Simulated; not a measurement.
# ZnGaAsSe: infrared lines

ZnGaAsSe in the trigonal space group R3m, with a = 3.949 Å and c = 19.430 Å. The modes were computed with PBEsol+D3(BJ) by linear response, at the computed lattice constants. Each line is drawn with a width of 12 cm⁻¹, chosen for the plot; the lines are those of transverse modes, and the longitudinal ones of polar modes lie higher.

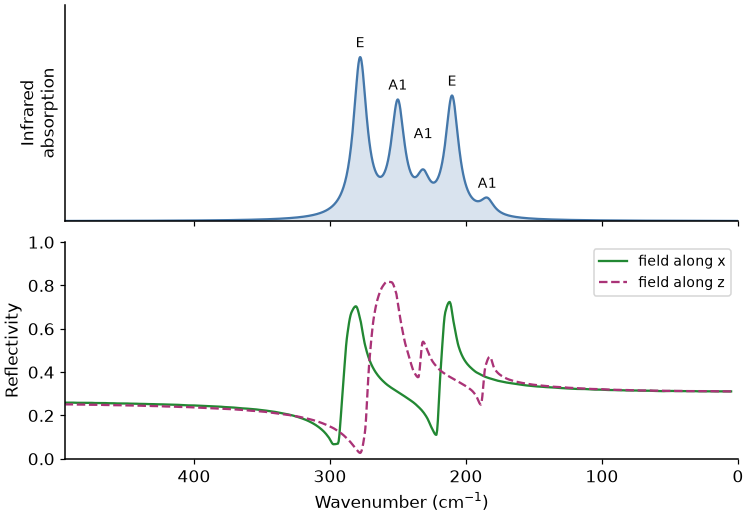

**At which wavenumber is the strongest infrared line?** 277.8 cm⁻¹.

**How many lines does the infrared spectrum show, counting those above 3 % of the strongest?** Five, although there are 9 optical modes at the zone centre.

The reflectivity treats each mode as an oscillator whose damping is assumed to be 2 % of its frequency.

The run says nothing on whether this crystal structure is the stable one.

Run time: 17 min on 2 threads of AMD EPYC 9R45 (Zen 5), shared host (DFPT phonons, PBEsol+D3(BJ), ZnGaAsSe, 4 atoms, k-mesh 12×12×12, cutoff 420 eV).
